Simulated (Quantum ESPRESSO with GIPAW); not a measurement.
# Parts of the ¹⁵N shielding in CH₄N₂O

CH₄N₂O, tetragonal, space group P4/nmm (No. 129). GIPAW with PBEsol, as programmed for Quantum ESPRESSO, gave the shielding tensors, after the atoms had been relaxed in the given cell. The method adds up four parts: the currents of the core electrons, of the valence electrons as smooth waves, and two corrections for what these waves miss close to the nucleus, one diamagnetic and one paramagnetic.

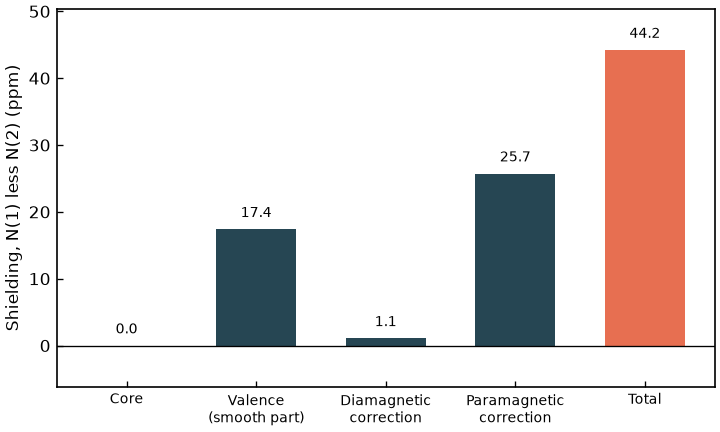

| site | neighbours | core | valence | diamagnetic corr. | paramagnetic corr. | shielding (ppm) |
| --- | --- | --- | --- | --- | --- | --- |
| N(2) | one C at 1.21 Å | 235.2 | 19.4 | 6.3 | −113.7 | 147.3 |
| N(1) | four H at 1.05 Å | 235.2 | 36.8 | 7.4 | −88.0 | 191.5 |

N(1) is shielded by 44.2 ppm more than N(2). The largest parts of the difference are 25.7 ppm from the paramagnetic correction and 17.4 ppm from the smooth valence part. The core, though it shields strongly, is taken from the free atom and drops out of the difference. Paramagnetic currents need empty states that the field can mix in, so they answer to bonding far more than diamagnetic ones do. NMR of CH₄N₂O has been measured on another structure (P4̄2₁m).

Values given without a source come from calculations.

Measured cost of this study's runs, whether or not they are used above (PBEsol, H4CN2O, 16 atoms, k-mesh 4×4×3, cutoff 55 Ry), all on 4 MPI ranks of Arm Neoverse V2, shared host:

| program | run | wall time |
| --- | --- | --- |
| Quantum ESPRESSO's pw.x | SCF | 20 s |
| Quantum ESPRESSO's gipaw.x | NMR shieldings | 1.8 min |

Each time is that of one step. Some steps read the files of earlier runs, which need not all be listed here.

[This study's Quantum ESPRESSO runs used a patched development version (8.0dev).]
